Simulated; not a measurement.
ZrS

Input file:

```
crystal:
  lattice:
    - [0.0, -2.5830753501, -2.5830753501]
    - [-2.5830753501, 0.0, -2.5830753501]
    - [2.5830753501, 2.5830753501, -5.1661507002]
  atoms:
    - { symbol: Zr, position: [0.5, 0.5, 0.5] }
    - { symbol: Zr, position: [0.0, 1.0, 0.0] }
    - { symbol: S, position: [0.75, 0.75, 0.75] }
    - { symbol: S, position: [0.25, 0.25, 0.25] }
basis:
  ecutwfc: 420
kpoints:
  mp_grid: { grid: [12, 12, 12] }
hamiltonian:
  xc: pbesol
scf:
  occupations: { method: gaussian, width: 0.15 }
output:
  forces: true
  stress: true
  eigenvalues: true
  write_density: true
  write_potential: true
  elf: true
  volumetric_format: npy
```

Launched as:

```sh
dft run input.yaml --threads 1 --pin off --max-ram 2560MiB --backend cpu --events-out ev --progress --plain --runs-dir out
```

Space group Fm-3m.

Theory: DFT PBEsol, scalar-relativistic, plane waves, PAW.

Core electrons are frozen (PAW), and the valence fields are smoothed inside the atomic spheres.

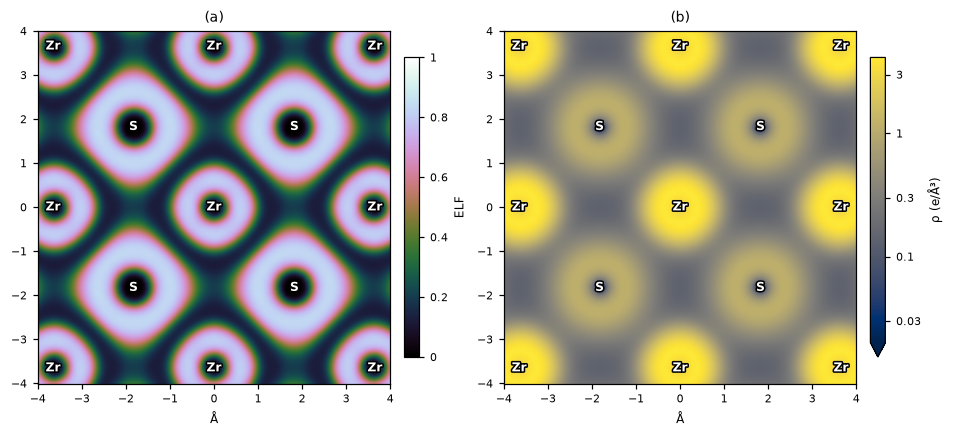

Figure 1. (a) electron localisation function; (b) valence pseudo-density on the (011̄) plane of the calculation cell.

Interpret the plot.

Atoms in the plane: Zr and S. Zr–S (2.58 Å): the density is about 0.36 e/Å³ at the midpoint; the ELF peaks at about 0.85 in the valence shell of S, 0.8 Å from its nucleus, and is about 0.25 at the midpoint: no localised pair shows between them. Between the atoms the lowest density in this plane is 0.14 e/Å³. The features right at Zr lie inside the PAW spheres, where the map follows smoothed inner orbitals and isn't to be read closely.

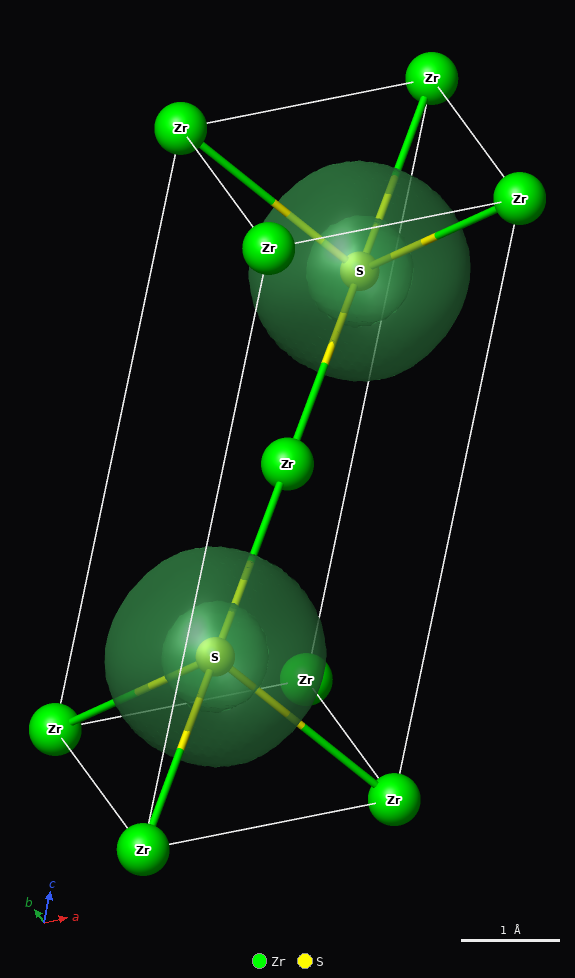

Figure 2. Isosurface of the electron localisation function at 0.7 (green), seen at an oblique angle. Only the valence region is drawn (cores and ρ < 0.01 e/Å³ removed). Sticks mark near contacts.

What do the ELF domains correspond to?

The surface consists of two regions wrapped around S (the valence shell of each), counted in one cell of 4 atoms. Regions shared between cells count once.

Does the calculation make it a metal, or give it a gap?

It is metallic or semimetallic at this level of theory: no gap opens.

Run time: the PBEsol single point behind this (4 atoms in its input) took 50 s on one thread of Intel Xeon at 2.5 GHz (Skylake/Cascade Lake), with a peak memory of 0.54 GiB. The host was shared, and the program was a development build.
